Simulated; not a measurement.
# Band structure of Ga₂SeS

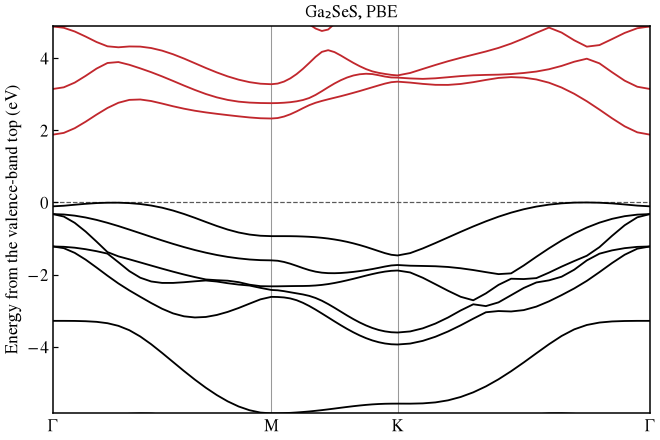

A single layer of Ga₂SeS with a hexagonal cell, 4.7 Å from its lowest to its highest nuclei, with a = 3.734 Å in the plane. The plot shows bands taken from a PBE calculation by the program (a plane-wave cutoff of 420 eV and 8 × 8 × 1 k-points). Zero is the top of the valence band.

On the lines shown, the highest filled state is between Γ and K (about 25 % of the way from Γ), the lowest empty one at Γ. The gap between them is 1.88 eV and indirect; the smallest vertical gap is 1.99 eV, at Γ. Another maximum, between Γ and M (about 30 % of the way from Γ), lies only 6 meV lower. Gaps from PBE tend to fall short of measured ones, often by a third or more. The run leaves out spin–orbit coupling, which splits some of these bands by up to a few tenths of an eV.

```
point  highest filled (eV)  lowest empty (eV)  difference (eV)
    Γ                −0.11               1.88             1.99
    M                −0.93               2.33             3.26
    K                −1.47               3.35             4.81
```

Cost of the run (SCF and bands, PBE, Ga2SeS, 4 atoms, k-mesh 8×8×1, cutoff 420 eV): 9 s of wall time on 4 threads of Intel Xeon Platinum 8559C (Emerald Rapids), shared host.
